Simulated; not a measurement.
# Relaxation around C on the O site in CaO

C on the O site in CaO, a crystal with space group Fm3̄m: neutral, in a supercell of 54 atoms. The atoms were relaxed with r²SCAN.

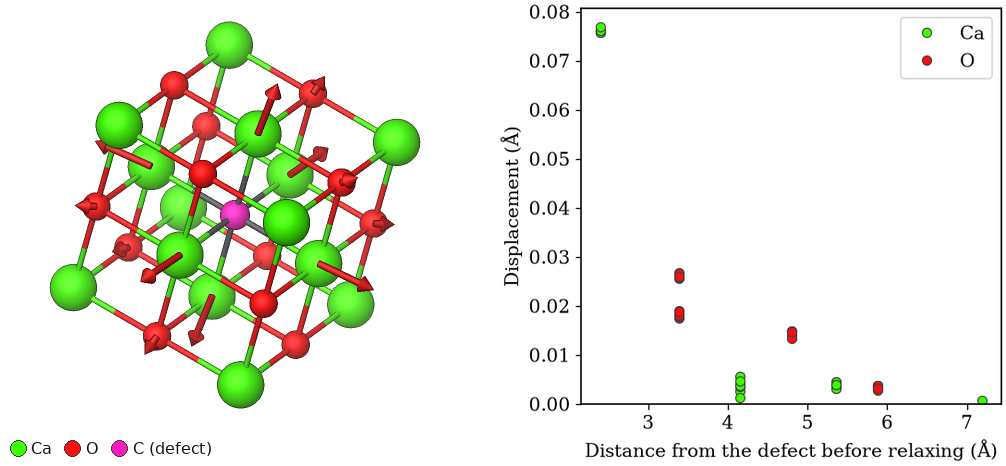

Left: the surroundings of the defect before relaxing, with arrows 20 times as long as the displacements. Right: how far each other atom moves.

The nearest neighbours of the C atom are six Ca. Their distance from it grows from 2.40 to 2.47 Å on average. The largest displacement of another atom is 0.08 Å; beyond 5.1 Å, half the shortest distance between a defect and its periodic image, no atom moves by more than 0.01 Å.

Measured cost: 2.6 min on 4 threads of Arm Neoverse V1, shared host (relaxation of atoms, r2SCAN, Ca27CO26, 54 atoms, k-mesh 1×1×1, cutoff 500 eV).
